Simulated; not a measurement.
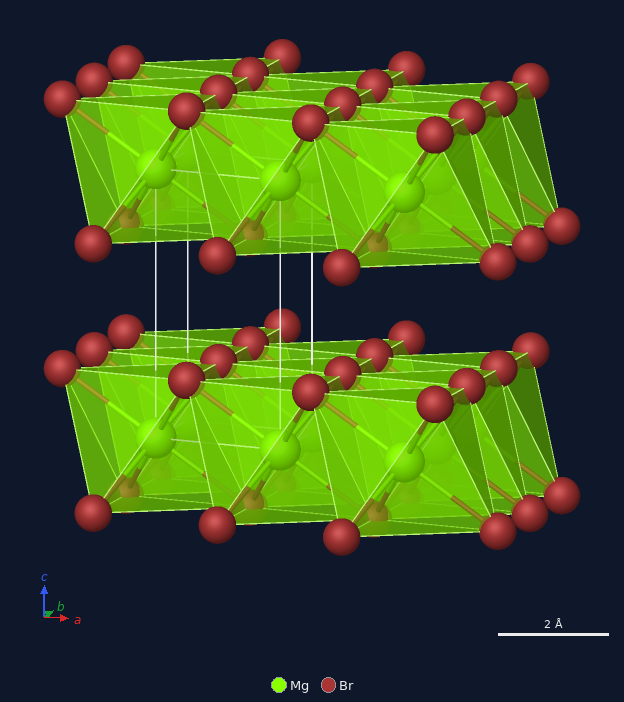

*The starting structure (polyhedral view of the cell of the calculation, repeated 2 × 2 × 1, seen slightly off an axis; polyhedra are completed across the faces of the cell). An atom can appear more than once, as a periodic image.*

## MgBr2: geometry relaxation

- system: MgBr2 (P-3m1, 3 atoms in the cell)
- method: DFT, PBEsol, PAW with the program's default frozen-core files, scalar-relativistic, no spin polarisation

The structure derives from an entry of the Crystallography Open Database. Its volume is 0.50 times that of the source entry. It belongs to a series of runs on one base structure; here: shape and atoms relaxed at 0.5 of the volume.

### Input
```yaml
crystal:
  lattice:
    - [3.023999004, 0.0, 0.0]
    - [-1.511999502, 2.6188599585, 0.0]
    - [0.0, 0.0, 4.9685652927]
  atoms:
    - { symbol: Mg, position: [0.0, 0.0, 0.0] }
    - { symbol: Br, position: [0.3333333333, 0.6666666667, 0.25] }
    - { symbol: Br, position: [0.6666666667, 0.3333333333, 0.75] }
kpoints:
  mp_grid: { grid: [9, 9, 5] }
scf:
  occupations: { method: fermi_dirac, width: 0.03 }
hamiltonian:
  xc: pbesol
  pseudopotentials: { kind: paw }
output:
  forces: true
  stress: true
relax:
  f_tol: 0.01
  max_steps: 30
  cell: { stress_tol: 0.55, fix: [volume] }
```

Machine: 1 thread of AMD EPYC (Zen 5), 32 GiB of memory available, shared host.

Launched with:
```bash
dft run input.yaml --threads 1 --pin off --max-ram 3072MiB --backend cpu --events-out ev --progress --plain --runs-dir out
```

### The program's output
```
Engine: dft, x86_64-unknown-linux-gnu
Pseudopotentials: kind: paw
Pseudopotential: Mg, paw, valence charge 10, recommended cutoff 420 eV (normal), Mg.paw
Pseudopotential: Br, paw, valence charge 7, recommended cutoff 420 eV (normal), Br.paw
Functional definition: PBEsol
  exchange = pbesol_x
  correlation = pbesol_c
Crystal: 3 atoms, lattice volume = 39.348 Å³
Basis set: ecut = 420 eV, 761 PW (Γ), exchange–correlation on 48×48×72 points (8 copies of the dense FFT grid, shifted against one another)
Bands: 16, of which v1, the nominal top of the filled ones, is band 12 counted from 1 (11 counted from 0)
Symmetry: 12 space group operations
Space group: P-3m1 (ITA 164), of the structure as read, at distance tolerance 3.4e-5 Å
k-points: 50 of 405
Non-local potential: Mg, projectors of the file, l = 0: 3, l = 1: 2, l = 2: 1
Non-local potential: Br, projectors of the file, l = 0: 2, l = 1: 2, l = 2: 2
PAW form: soft (Blöchl's): semilocal exchange-correlation on the pseudo side does not see the compensation charge
PAW frozen core: Mg, regenerated for the run's functional, and the local potential with it (the file was generated under x = pbe(κ = 0.804, μ = 0.2195149727645171), c = pbe(β = 0.06672455060314922))
PAW frozen core: Br, regenerated for the run's functional, and the local potential with it (the file was generated under x = pbe(κ = 0.804, μ = 0.2195149727645171), c = pbe(β = 0.06672455060314922))
PAW one-centre angular grid: Mg, 110 points (default); XC on 64 Gauss nodes
PAW one-centre angular grid: Br, 110 points (default); XC on 64 Gauss nodes
Initial density: superposition of atomic densities (neutral atoms: chi_scale 0, normalization atom), corrected by the library's trained network
Initial wavefunctions: pseudopotential atomic-orbital guess
Functional: x = pbesol(κ = 0.804, μ = 0.12345679012345678), c = pbesol(β = 0.046)
SCF iter   1: F=—  HF=-7381.955426 eV  |F-HF|=—  |Δ(HF+E_count)|=         —  Δρ=4.78e-3  dr2=6.20e-3  ethr=1.77e-3  ⟨swp⟩=6.4  Hψ=4772  notcnv=0
preconditioner: auto → none  [insulator: Δε(μ)=3.605 eV  Ē_g=14.898 eV  σ=0.030 eV  W_gap=1.00  n_scr=8 (ndim 8)  ℏωp=23.7 eV  f_vac=0.000  D(μ)=0.00/eV (n_scr^D=0)  ε∞_Penn≈3.5]
SCF iter   2: F=—  HF=-7381.951901 eV  |F-HF|=—  |Δ(HF+E_count)|=   3.52e-3  Δρ=1.75e-3  dr2=5.36e-4  ethr=2.58e-5  ⟨swp⟩=2.3  Hψ=2021  notcnv=0
SCF iter   3: F=—  HF=-7381.951947 eV  |F-HF|=—  |Δ(HF+E_count)|=   4.61e-5  Δρ=5.25e-4  dr2=2.26e-4  ethr=2.23e-6  ⟨swp⟩=2.4  Hψ=1604  notcnv=0
SCF iter   4: F=—  HF=-7381.951913 eV  |F-HF|=—  |Δ(HF+E_count)|=   3.44e-5  Δρ=2.55e-4  dr2=1.99e-5  ethr=9.44e-7  ⟨swp⟩=2.2  Hψ=1070  notcnv=0
SCF iter   5: F=—  HF=-7381.951907 eV  |F-HF|=—  |Δ(HF+E_count)|=   6.34e-6  Δρ=6.21e-5  dr2=6.02e-7  ethr=8.30e-8  ⟨swp⟩=3.1  Hψ=1530  notcnv=0
SCF iter   6: F=-7381.951907 eV  HF=-7381.951907 eV  |F-HF|=1.31e-8  |Δ(HF+E_count)|=   7.45e-7  Δρ=1.28e-5  dr2=2.70e-8  ethr=4.17e-10  ⟨swp⟩=5.8  Hψ=3232  notcnv=0
SCF 1 converged in 6 iterations: F = -7381.951907 eV  dr2 = 2.70e-8
  greatest PAW one-centre occupation: 1.002 electrons in one spin orbital (limit 2), on the Mg atom at site 0 (counted from 0), in its partial waves of l = 1
relax step   1: F+E_penalty+E_count = -7381.95190734 eV  Δ(F+E_penalty+E_count) = +0.000e0 eV  max|allowed force component| = 7.479e0 eV/Å  Δτ_max = 0.0000 Å  P = +116.491 GPa  Ω = 39.348 Å³  fix = [volume]  reactions: volume +116.491 GPa  (6 SCF iters, dr2 threshold 1.00e-7 eV, accepted)
Initial density: handed on by an earlier stage of this run
Initial wavefunctions: those handed on with the density
iter 1 solved again at ethr=1.85e-4 eV; its pass at ethr=3.10e-3 eV (dr2=4.43e-2 eV) is discarded
SCF iter   1: F=—  HF=-7383.474973 eV  |F-HF|=—  |Δ(HF+E_count)|=         —  Δρ=9.84e-3  dr2=4.47e-2  ethr=1.85e-4  ⟨swp⟩=2.0  Hψ=6092  notcnv=0
preconditioner: auto → none  [insulator: Δε(μ)=2.457 eV  Ē_g=14.491 eV  σ=0.030 eV  W_gap=1.00  n_scr=8 (ndim 8)  ℏωp=23.7 eV  f_vac=0.000  D(μ)=0.00/eV (n_scr^D=0)  ε∞_Penn≈3.7]
SCF iter   2: F=—  HF=-7383.465579 eV  |F-HF|=—  |Δ(HF+E_count)|=   9.39e-3  Δρ=5.70e-3  dr2=1.18e-2  ethr=1.85e-4  ⟨swp⟩=2.8  Hψ=1331  notcnv=0
SCF iter   3: F=—  HF=-7383.464208 eV  |F-HF|=—  |Δ(HF+E_count)|=   1.37e-3  Δρ=2.21e-3  dr2=4.48e-3  ethr=4.91e-5  ⟨swp⟩=2.6  Hψ=1343  notcnv=0
SCF iter   4: F=—  HF=-7383.463293 eV  |F-HF|=—  |Δ(HF+E_count)|=   9.15e-4  Δρ=4.03e-4  dr2=3.85e-5  ethr=1.87e-5  ⟨swp⟩=2.1  Hψ=1283  notcnv=0
SCF iter   5: F=—  HF=-7383.463286 eV  |F-HF|=—  |Δ(HF+E_count)|=   7.49e-6  Δρ=5.06e-5  dr2=2.23e-6  ethr=1.60e-7  ⟨swp⟩=3.2  Hψ=1500  notcnv=0
SCF iter   6: F=-7383.463285 eV  HF=-7383.463285 eV  |F-HF|=1.20e-8  |Δ(HF+E_count)|=   4.93e-7  Δρ=9.61e-6  dr2=3.01e-8  ethr=1.25e-9  ⟨swp⟩=6.0  Hψ=3272  notcnv=0
SCF 2 converged in 6 iterations: F = -7383.463285 eV  dr2 = 3.01e-8
  greatest PAW one-centre occupation: 1.001 electrons in one spin orbital (limit 2), on the Mg atom at site 0 (counted from 0), in its partial waves of l = 1
relax step   2: F+E_penalty+E_count = -7383.46328540 eV  Δ(F+E_penalty+E_count) = -1.511e0 eV  max|allowed force component| = 1.540e-1 eV/Å  Δτ_max = 0.1969 Å  P = +97.073 GPa  Ω = 39.348 Å³  energy of the carried Pulay correction = -2.441e-18 eV  fix = [volume]  reactions: volume +97.073 GPa  (6 SCF iters, dr2 threshold 3.00e-7 eV, accepted)
Basis set: ecut = 420 eV, 749 PW (Γ), exchange–correlation on 48×48×72 points (8 copies of the dense FFT grid, shifted against one another)
iter 1 solved again at ethr=8.07e-6 eV; its pass at ethr=3.10e-3 eV (dr2=1.94e-3 eV) is discarded
SCF iter   1: F=—  HF=-7383.509066 eV  |F-HF|=—  |Δ(HF+E_count)|=         —  Δρ=3.49e-3  dr2=2.46e-3  ethr=8.07e-6  ⟨swp⟩=3.0  Hψ=6591  notcnv=0
preconditioner: auto → none  [insulator: Δε(μ)=2.851 eV  Ē_g=14.376 eV  σ=0.030 eV  W_gap=1.00  n_scr=10 (ndim 8)  ℏωp=23.7 eV  f_vac=0.000  D(μ)=0.00/eV (n_scr^D=0)  ε∞_Penn≈3.7]
SCF iter   2: F=—  HF=-7383.508619 eV  |F-HF|=—  |Δ(HF+E_count)|=   4.47e-4  Δρ=1.57e-3  dr2=4.30e-4  ethr=8.07e-6  ⟨swp⟩=2.1  Hψ=1199  notcnv=0
SCF iter   3: F=—  HF=-7383.508650 eV  |F-HF|=—  |Δ(HF+E_count)|=   3.04e-5  Δρ=3.77e-4  dr2=1.96e-4  ethr=1.79e-6  ⟨swp⟩=2.4  Hψ=1162  notcnv=0
SCF iter   4: F=—  HF=-7383.508603 eV  |F-HF|=—  |Δ(HF+E_count)|=   4.66e-5  Δρ=1.37e-4  dr2=3.45e-6  ethr=8.18e-7  ⟨swp⟩=2.2  Hψ=1057  notcnv=0
SCF iter   5: F=-7383.508604 eV  HF=-7383.508604 eV  |F-HF|=1.43e-8  |Δ(HF+E_count)|=   4.26e-7  Δρ=2.02e-5  dr2=6.23e-8  ethr=1.25e-9  ⟨swp⟩=4.4  Hψ=3831  notcnv=0
SCF 3 converged in 5 iterations: F = -7383.508604 eV  dr2 = 6.23e-8
  greatest PAW one-centre occupation: 1.000 electrons in one spin orbital (limit 2), on the Mg atom at site 0 (counted from 0), in its partial waves of l = 1
relax step   3: F+E_penalty+E_count = -7383.50860354 eV  Δ(F+E_penalty+E_count) = -4.532e-2 eV  max|allowed force component| = 5.732e-2 eV/Å  Δτ_max = 0.0122 Å  P = +94.629 GPa  Ω = 39.348 Å³  energy of the carried Pulay correction = -2.441e-18 eV  fix = [volume]  reactions: volume +94.629 GPa  (5 SCF iters, dr2 threshold 3.00e-7 eV, accepted)
iter 1 solved again at ethr=2.56e-7 eV; its pass at ethr=3.10e-3 eV (dr2=6.14e-5 eV) is discarded
SCF iter   1: F=—  HF=-7383.510554 eV  |F-HF|=—  |Δ(HF+E_count)|=         —  Δρ=6.23e-4  dr2=7.89e-5  ethr=2.56e-7  ⟨swp⟩=4.2  Hψ=6016  notcnv=0
preconditioner: auto → none  [insulator: Δε(μ)=2.879 eV  Ē_g=14.403 eV  σ=0.030 eV  W_gap=1.00  n_scr=10 (ndim 8)  ℏωp=23.7 eV  f_vac=0.000  D(μ)=0.00/eV (n_scr^D=0)  ε∞_Penn≈3.7]
SCF iter   2: F=—  HF=-7383.510538 eV  |F-HF|=—  |Δ(HF+E_count)|=   1.56e-5  Δρ=2.78e-4  dr2=1.31e-5  ethr=2.56e-7  ⟨swp⟩=2.1  Hψ=1203  notcnv=0
SCF iter   3: F=—  HF=-7383.510537 eV  |F-HF|=—  |Δ(HF+E_count)|=   9.95e-7  Δρ=2.86e-5  dr2=3.84e-7  ethr=5.46e-8  ⟨swp⟩=2.3  Hψ=1226  notcnv=0
SCF iter   4: F=—  HF=-7383.510537 eV  |F-HF|=—  |Δ(HF+E_count)|=   6.20e-8  Δρ=1.68e-5  dr2=3.92e-7  ethr=1.25e-9  ⟨swp⟩=6.0  Hψ=3078  notcnv=0
SCF iter   5: F=-7383.510537 eV  HF=-7383.510537 eV  |F-HF|=5.54e-8  |Δ(HF+E_count)|=   8.26e-8  Δρ=7.13e-6  dr2=6.25e-8  ethr=1.25e-9  ⟨swp⟩=3.9  Hψ=2904  notcnv=0
SCF 4 converged in 5 iterations: F = -7383.510537 eV  dr2 = 6.25e-8
relax step   4: F+E_penalty+E_count = -7383.51053686 eV  Δ(F+E_penalty+E_count) = -1.933e-3 eV  max|allowed force component| = 5.092e-3 eV/Å  Δτ_max = 0.0027 Å  P = +95.049 GPa  Ω = 39.348 Å³  fix = [volume]  reactions: volume +95.049 GPa  (5 SCF iters, dr2 threshold 3.00e-7 eV, accepted)
Initial wavefunctions: pseudopotential atomic-orbital guess (no wavefunctions were taken with the density)
iter 1 solved again at ethr=1.24e-7 eV; its pass at ethr=3.10e-3 eV (dr2=2.99e-5 eV) is discarded
SCF iter   1: F=—  HF=-7383.510540 eV  |F-HF|=—  |Δ(HF+E_count)|=         —  Δρ=3.98e-5  dr2=9.86e-8  ethr=1.24e-7  ⟨swp⟩=4.5  Hψ=7500  notcnv=0
SCF iter   2: F=—  HF=-7383.510540 eV  |F-HF|=—  |Δ(HF+E_count)|=   4.77e-7  Δρ=2.01e-5  dr2=4.32e-8  ethr=4.11e-10  ⟨swp⟩=3.0  Hψ=1426  notcnv=0
SCF iter   3: F=—  HF=-7383.510540 eV  |F-HF|=—  |Δ(HF+E_count)|=   6.31e-8  Δρ=1.42e-5  dr2=5.03e-9  ethr=1.80e-10  ⟨swp⟩=2.1  Hψ=1048  notcnv=0
SCF iter   4: F=-7383.510540 eV  HF=-7383.510540 eV  |F-HF|=2.02e-9  |Δ(HF+E_count)|=   7.84e-8  Δρ=2.30e-6  dr2=1.52e-10  ethr=1.51e-11  ⟨swp⟩=5.7  Hψ=2973  notcnv=0
SCF 5 converged in 4 iterations: F = -7383.510540 eV  dr2 = 1.52e-10
relax step   5: F+E_penalty+E_count = -7383.51054004 eV  Δ(F+E_penalty+E_count) = -3.184e-6 eV  max|allowed force component| = 5.147e-3 eV/Å  Δτ_max = 0.0000 Å  P = +95.035 GPa  Ω = 39.348 Å³  fix = [volume]  reactions: volume +95.035 GPa  stress off target by 1.40e-1 GPa on what of the cell is left free  SCF on the basis re-selected at this cell (its energy is not comparable with the rows above)  (4 SCF iters)
```

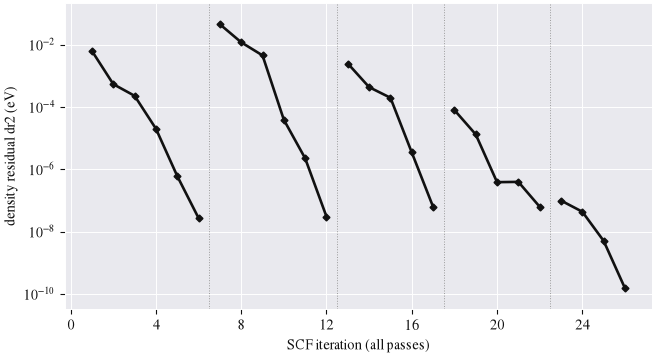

*Convergence of the self-consistent field: density residual dr2 against the SCF iteration. The dotted lines part the SCF passes of the relaxation: geometry steps, rejected trials and re-solves on a re-selected basis.*

The 5 passes take 4 to 6 iterations each, 26 in all.

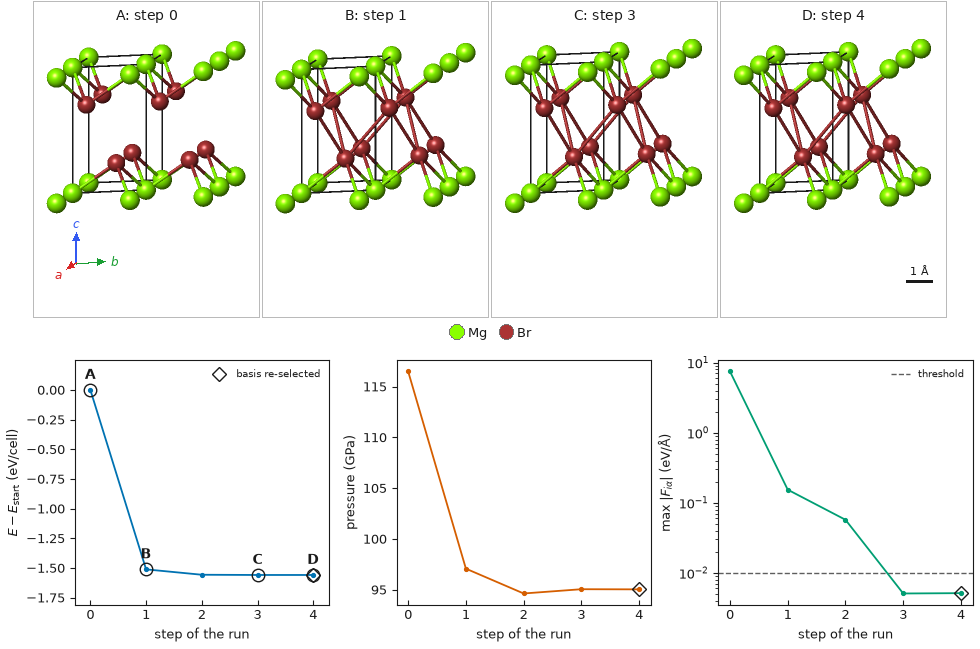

*Frames of the relaxation (ball-and-stick view of the cell of the calculation, repeated 2 × 2 × 1, seen slightly off an axis) above the curves, on which the letters mark them (the first geometry is step 0 here and step 1 in the log).*

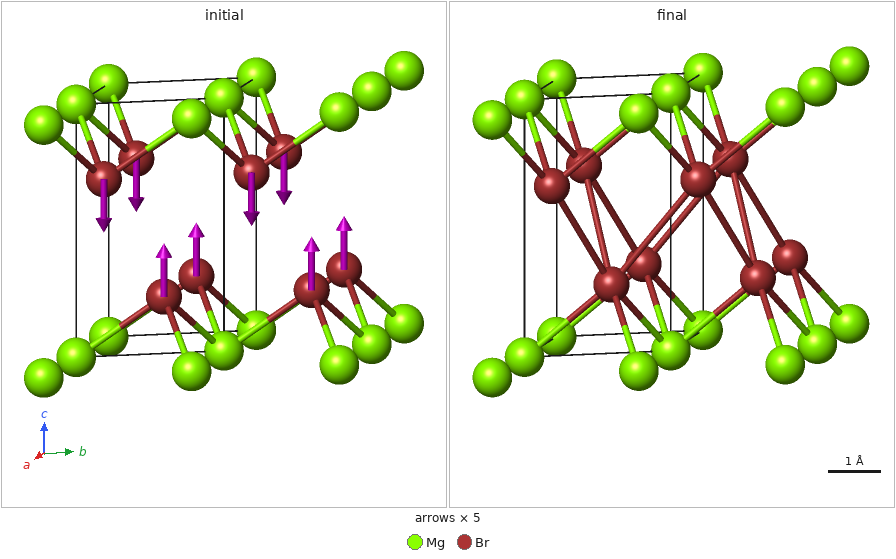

*Before (left) and after (right) the relaxation, at one scale (ball-and-stick view of the cell of the calculation, repeated 2 × 2 × 1, seen slightly off an axis). The pink arrows give the displacements (without the part carried along by the change of the cell), magnified 5 times.*

Over 3 geometry steps the energy falls by 1.559 eV per cell of the calculation. The largest force component goes from 7.5 to 0.0051 eV/Å. The pressure goes from 116.49 to 95.03 GPa. The largest moves relative to the cell, 0.21 Å, are those of Br2 and Br3. Mg stays in place. The drawn cell changes at constant volume: a = b 3.024 → 2.996 Å (−0.9 %), c 4.969 → 5.061 Å (+1.9 %). Distances before and after: Br2–Br3 3.036 → 2.729 Å, Mg1–Br2 2.143 → 2.274 Å. Among the angles that change: Mg1–Br3–Mg1 89.8° → 82.4°, Br2–Mg1–Br2 89.8° → 82.4°, Br2–Mg1–Br3 90.2° → 97.6°. The space group stays P-3m1 (No. 164). A last SCF at the same geometry on a re-selected plane-wave basis shifts the energy by next to nothing (0.0 meV per cell of the calculation). (Atoms are counted from 1 in the order of the input.)

```
basis re-selected at this cell: Δ(F+E_penalty+E_count) = -3.184e-6 eV, ΔP = -0.015 GPa vs the last step (what re-selecting the basis moved, of the pressure what is left beyond the Pulay correction that the steps carried, after the strain that the cell walked since its last selection, with what the two solves' SCF thresholds leave and, on support functions, any second-order correction that the steps lacked; it is no measure of the basis error at this ecutwfc). This SCF's stress stands 1.40e-1 GPa from its target on what of the cell is left free (relax.cell.stress_tol is 5.50e-1 GPa) and its largest allowed force component is 5.15e-3 eV/Å (relax.f_tol is 1.00e-2 eV/Å): within both
SCF converged after 4 iterations
Free energy (F): -7383.510540 eV
Harris-Foulkes:  -7383.510540 eV  (|F-HF|=2.02e-9)
Internal energy: -7383.510540 eV  (E = F + TS)
E sigma→0 (E₀):  -7383.510540 eV
Fermi energy:    15.584235 eV
--- Per-component energies (eV) ---
  E_band       = -184.546315
  E_kinetic    = 376.079975
  E_local      = -1728.051283  (includes V_loc(G=0)·N_el)
  E_nonlocal   = 243.461544
  E_hartree    = 616.732073
  E_xc         = -566.913814
  E_vxc        = -264.405044  (∫ρ·V_xc dr)
  E_paw        = -4684.995408  (= ΣΔE_a)
  E_vpaw       = -45.095748  (= ΣTr[D̂ρ^β])
  E_aug_tail   = 0.000011  (compensation charges beyond the density's cutoff)
  E_ewald      = -1640.067041
  E_core_change = 0.243403  (= ΣΔE_core)
  E_smearing   = -0.000000  (= −TS)
  E_closure    = 0.000000  (closes the sum)
  Σ components = -7383.510540   (vs F -7383.510540, Δ=0.00e0)
--- Forces (eV/Å), atoms counted from 1 ---
  atom   1  Mg    -0.00000000    -0.00000000     0.00000000
  atom   2  Br     0.00000000     0.00000000     0.00514743
  atom   3  Br     0.00000000    -0.00000000    -0.00514743
  max |Σ_I F_I| component: 9.25e-18 eV/Å
--- Stress (GPa, compression-positive) ---
       94.964432      -0.000000       0.000000
        0.000000      94.964432       0.000000
        0.000000       0.000000      95.175031
  P = ⅓ Tr σ = 95.0346 GPa (950.346 kbar)
--- Relaxed structure (4 steps of the walk, 4 accepted, 1 SCFs on fresh bases) ---
  F+E_penalty+E_count = -7383.51054004 eV   max|allowed force component| = 5.147e-3 eV/Å   (the final SCF, on the basis selected at the relaxed cell)
  cell:  # Å, volume = 39.3482 Å³
    - [2.9962681804323132, 5.9359819790069775e-33, -2.7396839903109127e-33]
    - [-1.4981340902161566, 2.594844360805359, -1.0443907759307751e-32]
    - [-4.501423039218715e-33, -2.2413335549443183e-32, 5.060960229090471]
  atoms:
    - { symbol: Mg, position: [-1.8614665764206148e-35, 7.864777468286588e-35, 1.1637990538405702e-19] }
    - { symbol: Br, position: [0.3333333333333333, 0.6666666666666666, 0.29153283812658576] }
    - { symbol: Br, position: [0.6666666666666666, 0.3333333333333333, 0.7084671618734143] }
```

### Trajectory as extended XYZ (Å, eV, eV/Å), 5 frames, from step=1 to step=5
```
3
Lattice="3.0240 0.0000 0.0000 -1.5120 2.6189 0.0000 0.0000 0.0000 4.9686" Properties=species:S:1:pos:R:3:forces:R:3 step=1 energy=-7381.95191 pressure_GPa=116.49
Mg    0.0000    0.0000    0.0000    0.0000   0.0000   0.0000
Br    0.0000    1.7459    1.2421    0.0000   0.0000   7.4795
Br    1.5120    0.8730    3.7264    0.0000   0.0000  -7.4795
3
Lattice="3.0462 0.0000 0.0000 -1.5231 2.6381 0.0000 0.0000 0.0000 4.8964" Properties=species:S:1:pos:R:3:forces:R:3 step=2 energy=-7383.46328 pressure_GPa=97.07
Mg    0.0000    0.0000    0.0000    0.0000   0.0000   0.0000
Br    0.0000    1.7587    1.4181    0.0000   0.0000   0.1540
Br    1.5231    0.8794    3.4783    0.0000   0.0000  -0.1540
3
Lattice="2.9858 0.0000 0.0000 -1.4929 2.5857 0.0000 0.0000 0.0000 5.0967" Properties=species:S:1:pos:R:3:forces:R:3 step=3 energy=-7383.50860 pressure_GPa=94.63
Mg    0.0000    0.0000    0.0000    0.0000   0.0000   0.0000
Br    0.0000    1.7238    1.4887    0.0000   0.0000  -0.0573
Br    1.4929    0.8619    3.6080    0.0000   0.0000   0.0573
3
Lattice="2.9963 0.0000 0.0000 -1.4981 2.5948 0.0000 0.0000 0.0000 5.0610" Properties=species:S:1:pos:R:3:forces:R:3 step=4 energy=-7383.51054 pressure_GPa=95.05
Mg    0.0000    0.0000    0.0000    0.0000   0.0000   0.0000
Br    0.0000    1.7299    1.4754    0.0000   0.0000   0.0051
Br    1.4981    0.8649    3.5855    0.0000   0.0000  -0.0051
3
Lattice="2.9963 0.0000 0.0000 -1.4981 2.5948 0.0000 0.0000 0.0000 5.0610" Properties=species:S:1:pos:R:3:forces:R:3 step=5 energy=-7383.51054 pressure_GPa=95.03
Mg    0.0000    0.0000    0.0000    0.0000   0.0000   0.0000
Br    0.0000    1.7299    1.4754    0.0000   0.0000   0.0051
Br    1.4981    0.8649    3.5855    0.0000   0.0000  -0.0051
```

### Key numbers

```tsv
quantity	value
outcome	converged
space group (tolerance 0.01 Å)	P-3m1 (164)
electrons treated	24
free energy	−7383.5105 eV
Fermi energy	15.584 eV
pressure	95.03 GPa
final volume	39.35 Å³
largest force (length of the vector) at the end	0.005 eV/Å
final cell	a = 2.996 Å, b = 2.996 Å, c = 5.061 Å, α = 90.00°, β = 90.00°, γ = 120.00°
wall time	2.5 s
peak memory	0.38 GiB
```

The cell is under a pressure of 95 GPa at this level, so it is not at its equilibrium volume.
